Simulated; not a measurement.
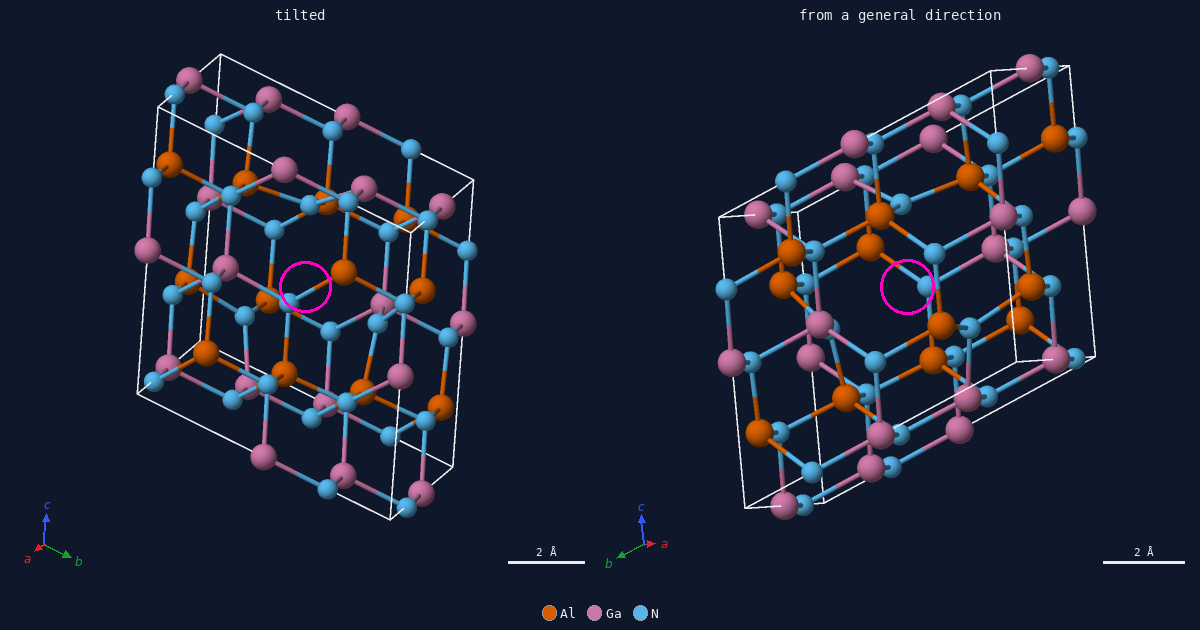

Ball-and-stick representation of a periodic structure, projected slightly off an axis and from a general direction. Atoms at the boundary of the supercell (the box) are drawn once for each face, edge or corner they touch. The host is AlGaN2, in a cell of 32 sites, and the cell carries a charge of +1. A ring marks the defect's site.

> Describe the defect.

A gallium vacancy. Around the empty site lie four N at about 2.2 Å.

Setup: unnamed code, DFT PBE, scalar-relativistic, plane waves, PAW; a cutoff energy of 420 eV, k-mesh 2×2×2, Gaussian smearing of 0.01 eV, collinear spins.

> Does the cell have a net magnetic moment?

Yes, 4.0 μB in the cell.

The atoms were relaxed in the host's cell with DFT PBE, scalar-relativistic, plane waves, PAW.

The PBE relaxation behind this (31 atoms in its input) took 14 s (wall time) on 4 threads of Intel Xeon Platinum 8581C (Emerald Rapids), with a peak memory of 1.3 GiB. The machine was shared with other jobs. The program was a development build.
